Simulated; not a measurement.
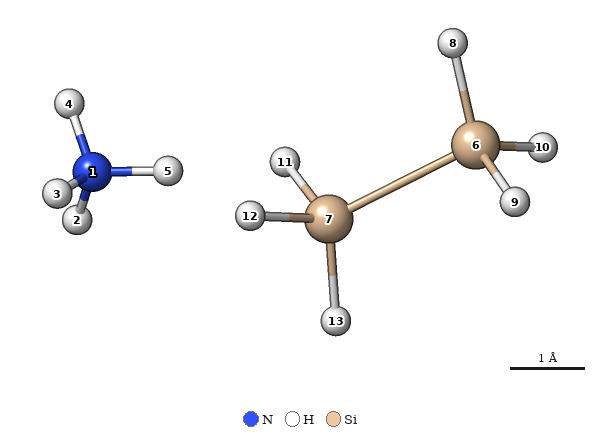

The input geometry (ball-and-stick view, seen at an oblique angle; atoms are numbered from 1 in the order of the input). Bond lengths as drawn: H–N 1.02 to 1.05 Å, H–Si 1.48 to 1.52 Å and Si–Si 2.34 Å.

## Single-point calculation, with input and output: Si2NH10 (charge +1)

- system: Si2NH10, charge +1
- method: RKS B97M-V/def2-TZVPPD

The geometry is a complex of two molecules. The geometry comes from this level: PBE0-D4/def2-TZVP.

Input:
```yaml
crystal:
  periodic: [false, false, false]
  atoms:
    - {symbol: N, position_ang: [-0.167053, 0.059888, -2.783104]}
    - {symbol: H, position_ang: [-0.786969, -0.621636, -3.224339]}
    - {symbol: H, position_ang: [-0.582911, 0.990618, -2.848830]}
    - {symbol: H, position_ang: [0.736295, 0.056134, -3.259894]}
    - {symbol: H, position_ang: [-0.034295, -0.188658, -1.774153]}
    - {symbol: Si, position_ang: [0.712707, -0.072197, 2.801612]}
    - {symbol: Si, position_ang: [-0.498090, 0.011120, 0.796857]}
    - {symbol: H, position_ang: [2.021600, 0.578978, 2.554973]}
    - {symbol: H, position_ang: [-0.073070, 0.661360, 3.821064]}
    - {symbol: H, position_ang: [0.881320, -1.499130, 3.163281]}
    - {symbol: H, position_ang: [0.283273, -0.711647, -0.286948]}
    - {symbol: H, position_ang: [-0.665390, 1.385289, 0.238158]}
    - {symbol: H, position_ang: [-1.827417, -0.650022, 0.801322]}
basis:
  gaussian: {orbitals: "def2-TZVPPD.json"}
total_charge: 1
hamiltonian: {xc: {name: B97M-V}}
```

Launch command:
```bash
dft run in.yaml --threads 4 --pin off --events-out ev --progress --plain --max-ram 9574MiB
```

Log:
```
Functional definition: B97M-V
  name "B97M-V"
  cite "Mardirossian & Head-Gordon, J. Chem. Phys. 142, 074111 (2015) doi:10.1063/1.4907719"
  cite "Becke, J. Chem. Phys. 107, 8554 (1997) doi:10.1063/1.475007"
  cite "Vydrov & Van Voorhis, J. Chem. Phys. 133, 244103 (2010) doi:10.1063/1.3521275"
  # Of w^i u^j: cxij and so on, Table III.
  parameter cx00 = 1.000
  parameter cx01 = 1.308
  parameter cx02 = 1.901
  parameter cx10 = 0.416
  parameter cx11 = 3.070
  parameter css00 = 1.000
  parameter css02 = -1.855
  parameter css10 = -5.668
  parameter css32 = -20.497
  parameter css42 = -20.364
  parameter cos00 = 1.000
  parameter cos01 = 1.573
  parameter cos03 = -6.298
  parameter cos10 = 2.535
  parameter cos32 = -6.427
  parameter b = 6.0
  parameter c = 0.01
  gx(w, u) = cx00 + cx01*u + cx02*u^2 + (cx10 + cx11*u)*w
  gss(w, u) = css00 + css02*u^2 + css10*w + (css32*w^3 + css42*w^4)*u^2
  gos(w, u) = cos00 + cos01*u + cos03*u^3 + cos10*w + cos32*w^3*u^2
  exchange = spin_sum(e_x_unif_s*gx(b97_w, b97_u_x))
  correlation = spin_sum(e_c_pw_mod_same_spin*gss(b97_w, b97_u_same))
      + integral(e_c_pw_mod_opposite_spin*gos(b97_w_opposite, b97_u_opposite)) + vv10(b, c)
1379 factors; their error is unknown
mean field evaluation 1: about -17390.1633 eV, gradient 6.4e1 eV
mean field evaluation 2: about -17386.8485 eV, gradient 7.3e1 eV
mean field evaluation 4: about -17398.1200 eV, gradient 2.1e0 eV
mean field evaluation 8: about -17398.1429 eV, gradient 2.6e-2 eV
mean field evaluation 16: about -17398.1042 eV, gradient 1.6e-4 eV
mean field -17398.10415433 eV, -639.3685348131 hartree, gradient 1.8e-5 eV, S^2 0.000000; 0 other end points of the search recorded, 0 dependent functions left out
reference -17398.10422922 eV, -639.3685375651 hartree; 22, 22 occupied and 281, 281 virtual orbitals, 1379 factors
Total energy: -17398.10422922 eV, -639.3685375651 hartree
```

Summary:

- outcome: converged
- total energy: −17398.1042 eV
- SCF solution under orbital rotations: stable
- hardware: 4 threads of Arm Neoverse V1, 23 GiB of memory available, shared host
- wall time: 12 s (CPU time 43 s)
- peak memory: 0.69 GiB
